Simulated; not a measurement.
# Single-point calculation of C$_{3}$H$_{5}$FZn

The run: single-point calculation of C$_{3}$H$_{5}$FZn, SMILES CC(F)=[CH][ZnH]. Method and program: RKS wB97M-V/def2-TZVPP.

The geometry comes from this level: PBE0-D4/def2-TZVP. Figures and captions count atoms from 1; the log counts them from 0 in places.

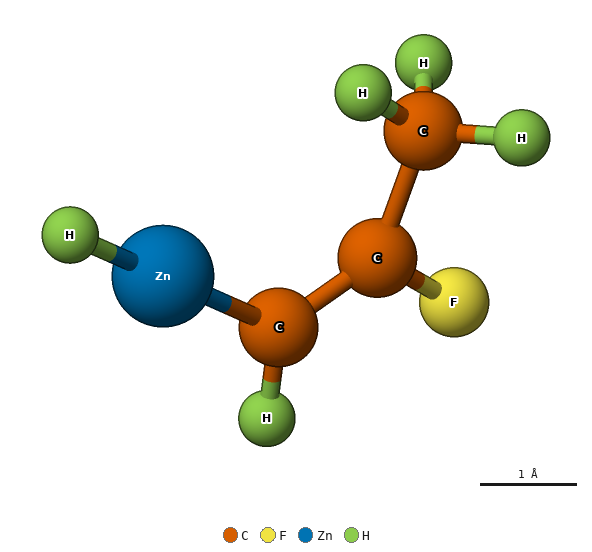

The structure as given in the input (ball-and-stick view, seen at a tilt). Sticks mark near contacts.

## The input
```yaml
crystal:
  periodic: [false, false, false]
  atoms:
    - {symbol: C, position_ang: [0.641557, -0.724207, 0.962499]}
    - {symbol: C, position_ang: [-0.412753, -0.730426, -0.082743]}
    - {symbol: F, position_ang: [-1.015870, -1.944519, -0.119951]}
    - {symbol: C, position_ang: [-0.801426, 0.228674, -0.913253]}
    - {symbol: Zn, position_ang: [-0.035621, 1.983533, -0.963599]}
    - {symbol: H, position_ang: [1.145008, 0.241153, 1.013655]}
    - {symbol: H, position_ang: [0.206701, -0.945919, 1.941034]}
    - {symbol: H, position_ang: [1.385823, -1.497983, 0.754891]}
    - {symbol: H, position_ang: [-1.609455, -0.053329, -1.585838]}
    - {symbol: H, position_ang: [0.579038, 3.391923, -1.003595]}
basis:
  gaussian: {orbitals: def2-TZVPP}
hamiltonian: {xc: {name: wB97M-V}}
output: {forces: true, orbitals: {seedname: orbitals}}
```

Hardware: 4 threads of Arm Neoverse V1, 23 GiB of memory available, shared host.

Launched with:
```bash
dft run in.yaml --threads 4 --pin off --events-out ev --progress --plain --max-ram 10444MiB
```

## Log
```
Functional definition: wB97M-V
  name "wB97M-V"
  cite "Mardirossian & Head-Gordon, J. Chem. Phys. 144, 214110 (2016) doi:10.1063/1.4952647"
  cite "Becke, J. Chem. Phys. 107, 8554 (1997) doi:10.1063/1.475007"
  cite "Vydrov & Van Voorhis, J. Chem. Phys. 133, 244103 (2010) doi:10.1063/1.3521275"
  # Of w^i u^j: cxij and so on, Table III.
  parameter omega = 0.3/bohr
  parameter cx = 0.15
  parameter cx01 = 1.007
  parameter cx10 = 0.259
  parameter css00 = 0.443
  parameter css04 = -1.437
  parameter css10 = -4.535
  parameter css20 = -3.390
  parameter css43 = 4.278
  parameter cos00 = 1.000
  parameter cos10 = 1.358
  parameter cos20 = 2.924
  parameter cos21 = -8.812
  parameter cos60 = -1.390
  parameter cos61 = 9.142
  parameter b = 6.0
  parameter c = 0.01
  gx(w, u) = 1 - cx + cx01*u + cx10*w
  gss(w, u) = css00 + css04*u^4 + css10*w + css20*w^2 + css43*w^4*u^3
  gos(w, u) = cos00 + cos10*w + (cos20 + cos21*u)*w^2 + (cos60 + cos61*u)*w^6
  exchange = spin_sum(e_x_unif_sr(omega)*gx(b97_w, b97_u_x)) + cx*exact_x_sr(omega) + exact_x_lr(omega)
  correlation = spin_sum(e_c_pw_mod_same_spin*gss(b97_w, b97_u_same))
      + integral(e_c_pw_mod_opposite_spin*gos(b97_w_opposite, b97_u_opposite)) + vv10(b, c)
1527 factors; their error is unknown
316 factors; integrals over basis functions are off by at most 1.5e-5 eV
mean field evaluation 1: about -54320.1699 eV, gradient 5.6e1 eV
mean field evaluation 2: about -54321.4228 eV, gradient 6.4e1 eV
mean field evaluation 4: about -54325.7666 eV, gradient 2.3e0 eV
mean field evaluation 8: about -54325.7881 eV, gradient 8.1e-2 eV
mean field evaluation 16: about -54325.8281 eV, gradient 6.3e-4 eV
mean field -54325.82809961 eV, -1996.4373592917 hartree, gradient 3.6e-5 eV, S^2 0.000000; 0 other end points of the search recorded, 0 dependent functions left out
the calculation of the forces begins
reference -54325.82815443 eV, -1996.4373613065 hartree; 31, 31 occupied and 227, 227 virtual orbitals, 1527 factors
Total energy: -54325.82815443 eV, -1996.4373613065 hartree
Atom 0 at     0.641557    -0.724207     0.962499 Å, force     0.195429    -0.031579     0.209130 eV/Å
Atom 1 at    -0.412753    -0.730426    -0.082743 Å, force    -0.056062     0.307349    -0.198108 eV/Å
Atom 2 at    -1.015870    -1.944519    -0.119951 Å, force    -0.109421    -0.230137    -0.002157 eV/Å
Atom 3 at    -0.801426     0.228674    -0.913253 Å, force    -0.038181    -0.093126     0.005235 eV/Å
Atom 4 at    -0.035621     1.983533    -0.963599 Å, force     0.081505     0.163513     0.005349 eV/Å
Atom 5 at     1.145008     0.241153     1.013655 Å, force    -0.034117    -0.062800    -0.004322 eV/Å
Atom 6 at     0.206701    -0.945919     1.941034 Å, force     0.029114     0.024216    -0.089347 eV/Å
Atom 7 at     1.385823    -1.497983     0.754891 Å, force    -0.067138     0.069621     0.007485 eV/Å
Atom 8 at    -1.609455    -0.053329    -1.585838 Å, force     0.054274    -0.017915     0.062311 eV/Å
Atom 9 at     0.579038     3.391923    -1.003595 Å, force    -0.055403    -0.129142     0.004422 eV/Å
Dipole moment:     0.155825     0.136952     0.091492 e Å
```

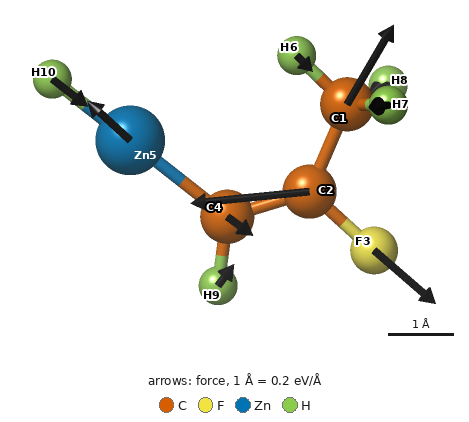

Forces on the atoms as black arrows (ball-and-stick view, seen at a tilt; atoms are numbered from 1 in the order of the input). The largest act on C2 (0.37 eV/Å); C1 (0.29 eV/Å); F3 (0.25 eV/Å); Zn5 (0.18 eV/Å), among others. The geometry is not a stationary point of this energy.

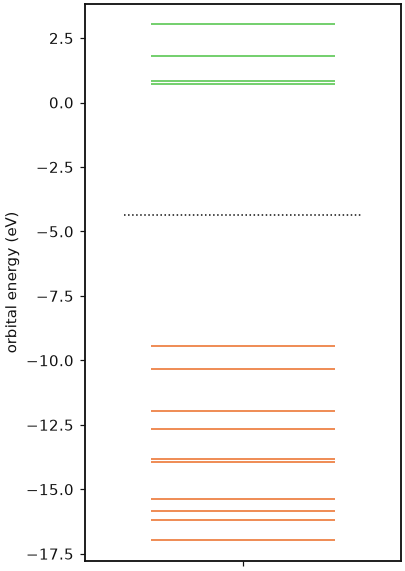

Orbital energies near the frontier; the dotted line parts filled from empty levels, and levels within 0.02 eV of each other stand side by side. Highest filled −9.44 eV, lowest empty 0.72 eV, 10.16 eV apart.

## Key numbers

- outcome: converged
- total energy: −54325.8282 eV
- SCF solution under orbital rotations: stable
- HOMO: −9.44 eV
- LUMO: 0.72 eV
- largest force (length of the vector): 0.370 eV/Å
- dipole moment: 1.09 D
- wall time: 15 s (CPU time 55 s)
- peak memory: 0.99 GiB
